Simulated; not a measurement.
# Charge states of Rb_B in BP

Rb on a B site (Rb_B) in BP (F4̄3m), in a supercell of 54 atoms, by r²SCAN. Formation energies are given with chemical potentials of the pure elements. For B that is the B-rich limit. Other conditions shift all charge states alike, by an amount that depends on the compounds of Rb too. The solid line is the lowest formation energy, dotted lines continue each charge state, and the slope is the charge.

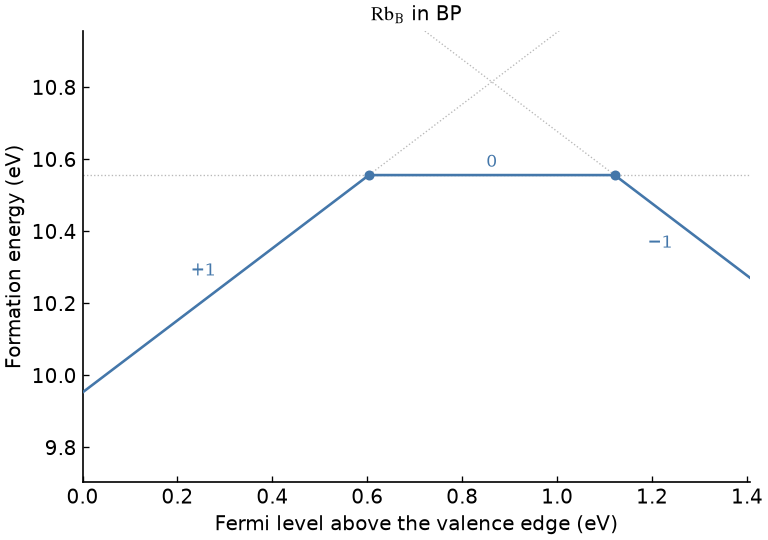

**Where is the level ε(+1/0)?** 0.60 eV above the valence edge, which is 0.80 eV below the conduction edge.

Charge states from +1 to −2 were run. In charge state −2 carriers would sit in a band of the host, so it is left out. Charged states carry corrections for the periodic images and the potential's zero, of up to 0.50 eV. The gap is 1.41 eV in r²SCAN, as a rule still less than the measured one. The chemical potential of Rb is that of the pure element; where a compound with the host's elements holds it more firmly, the true limit is lower, which raises all these energies alike and leaves the levels alone.

Values given without a source come from calculations.

Measured cost of this study's runs, whether or not they are used above, all on 4 threads of Arm Neoverse V1, shared host:

| run | level | formula | atoms | charge | k-mesh | cutoff | runs | wall time |
| --- | --- | --- | --- | --- | --- | --- | --- | --- |
| relaxation of atoms | r2SCAN | RbB26P27 | 54 | -2 to 0 | 2×2×2 | 500 eV | 2 | 4.2 to 6.1 min each |
| relaxation of atoms | r2SCAN, spin-polarised | RbB26P27 | 54 | -2 to +1 | 2×2×2 | 500 eV | 5 | 7.4 to 19 min each |
| relaxation of atoms | r2SCAN | BP | 2 | 0 | 6×6×6 | 500 eV | 1 | 1.2 s |
| SCF, from a saved state | r2SCAN | RbB26P27 | 54 | -2 to 0 | 2×2×2 | 500 eV | 6 | 23 to 47 s each |
| SCF and fields at the nuclei, from a saved state | r2SCAN, spin-polarised | RbB26P27 | 54 | -2 to +1 | 2×2×2 | 500 eV | 5 | 54 to 61 s each |
| SCF and bands | r2SCAN | BP | 2 | 0 | 6×6×6 | 500 eV | 1 | 2 s |
| place-levels (post-processing) | r2SCAN | RbB26P27 | 54 | 0 | – | – | 1 | 0.65 s |

Each time is that of one step. Some steps read the files of earlier runs, which need not all be listed here.
